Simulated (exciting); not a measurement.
Consider KI, space group Pm-3m.

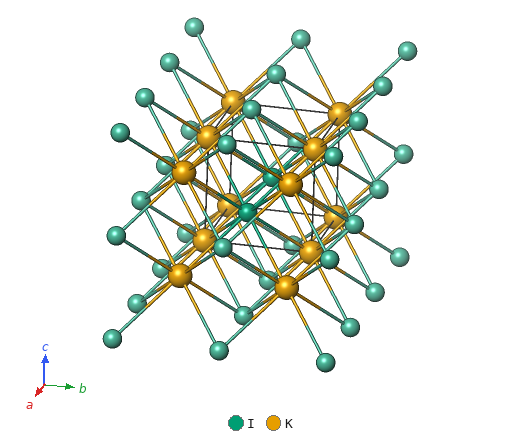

The structure (iodine teal, potassium orange). 2×1×1 cells are drawn. Some periodic images of atoms are drawn too.

```xyz
2
Lattice="4.2912 0.0000 0.0000 0.0000 4.2912 0.0000 0.0000 0.0000 4.2912" Properties=species:S:1:pos:R:3 pbc="T T T"
I     2.1456    2.1456    2.1456
K     0.0000    0.0000    0.0000
```

Absorber: atom 1, with 8 K at 3.72 Å (cubic, site symmetry m-3m). Method: exciting, all-electron LAPW+lo, LDA, exchange and screened direct term (singlet BSE), 3×3×3 shifted k points, 33 conduction bands, |G+q| up to 3 bohr⁻¹ (2 in the exchange term), full RPA screening with nempty = 60, Lorentzian half width 1.54 eV.

Q: What does the I L₃ spectrum look like, and is there a bound core exciton?

Bound core exciton? Yes on this mesh: the first bright state (over 5 % of the brightest) lies at -0.61 eV from the Kohn–Sham onset and at -1.41 eV from the lowest bare transition of its own mesh. Maxima (height): 9.4 eV (1.00).

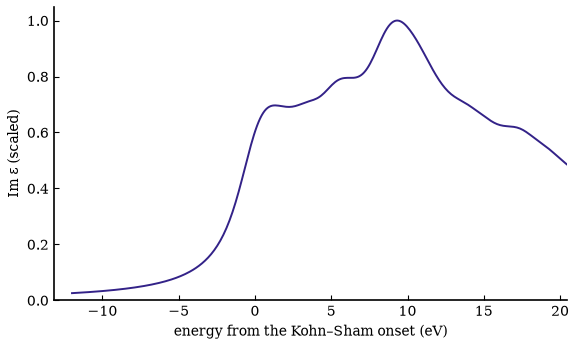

Energy from the Kohn–Sham onset, core level to the lowest empty state found on the meshes used; Im ε in relative units.

With 27 k points the binding energies are rough, and fine structure above the first lines is partly noise of the mesh. Exchange and the short-range direct term aren't converged in the kernel cutoff. The zero comes from the unshifted 3×3×3 ground-state mesh; it is exact only where the band minimum lies on that mesh. The conduction states carry no spin here, so the exchange coupling to the spinor core hole is only partly held. This core level is treated alone, with no coupling to its spin–orbit partner. The Kohn–Sham onset, 4472 eV, is no photon energy (tabulated edge of the element: 4557 eV): the scale needs a rigid shift. No quasiparticle correction widens the gap or stretches the bands. Vibrations and energy-dependent lifetimes are left out. The structure is a Materials Project entry, computed there, and may be a hypothetical form.

Measured cost of this study's runs, whether or not they are used above (exciting, LDA, LAPW, KI, 2 atoms, k-mesh 3×3×3), all on 4 MPI ranks of Intel Xeon at 2.70GHz, shared host:

| run | empty bands | runs | wall time |
| --- | --- | --- | --- |
| SCF | – | 2 | 21 to 22 s each |
| core-level BSE | 33 | 1 | 11 min |

Each time is that of one step. Some steps read the files of earlier runs, which need not all be listed here.

[Banner, clock and machine lines of the logs are left out without a mark of their own.]

[Logs are printed without paths, hosts, clocks, repeated set-up lines and the standing remarks that a program may print on its own settings, such as how far it seeks lower states.]

[Hosts, paths, dates, database ids (printed as entryN), source tags and the programs' standing remarks are cut or masked in the printed files.]
